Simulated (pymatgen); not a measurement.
# Diffraction lines of Ca₂Cu₆P₅

Ca₂Cu₆P₅ in the tetragonal space group I4/mmm; a = 3.992 Å and c = 24.409 Å (computed by DFT). The X-ray powder pattern was calculated from the crystal structure from 2° to 45° for X-rays of 0.9448 Å (kinematic theory, neutral, spherical atoms, the atoms at rest). Lines under 1 % of the strongest are left out.

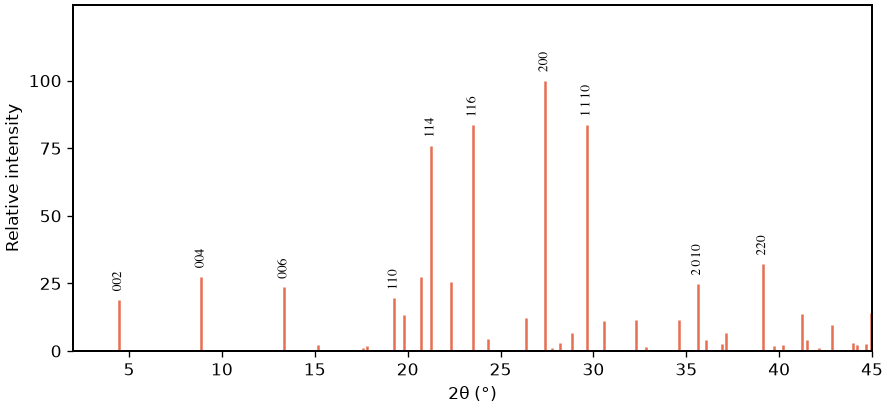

The highest line, (200), stands at 2θ = 27.38° (d = 1.996 Å). The next strongest, (1 1 10) at 29.65°, reaches 84 % of it. The lines (002), (004), (006) and (0 0 10) are orders of reflection by the same planes, stacked along the long c axis. Towards low angles the pattern ends with (002) at 4.44°, from planes 12.205 Å apart.

The nine strongest lines:

| 2θ (°) | d (Å) | hkl | planes | relative intensity |
| --- | --- | --- | --- | --- |
| 8.88 | 6.102 | 004 | 2 | 27 |
| 20.73 | 2.626 | 107 | 8 | 27 |
| 21.25 | 2.562 | 114 | 8 | 76 |
| 22.32 | 2.441 | 0 0 10 | 2 | 26 |
| 23.51 | 2.319 | 116 | 8 | 84 |
| 27.38 | 1.996 | 200 | 4 | 100 |
| 29.65 | 1.846 | 1 1 10 | 8 | 84 |
| 35.60 | 1.545 | 2 0 10 | 8 | 25 |
| 39.11 | 1.411 | 220 | 4 | 32 |

Run time: 1.1 s on 1 thread of Arm Neoverse V2, shared host (pymatgen, X-ray powder pattern, Ca2Cu6P5).
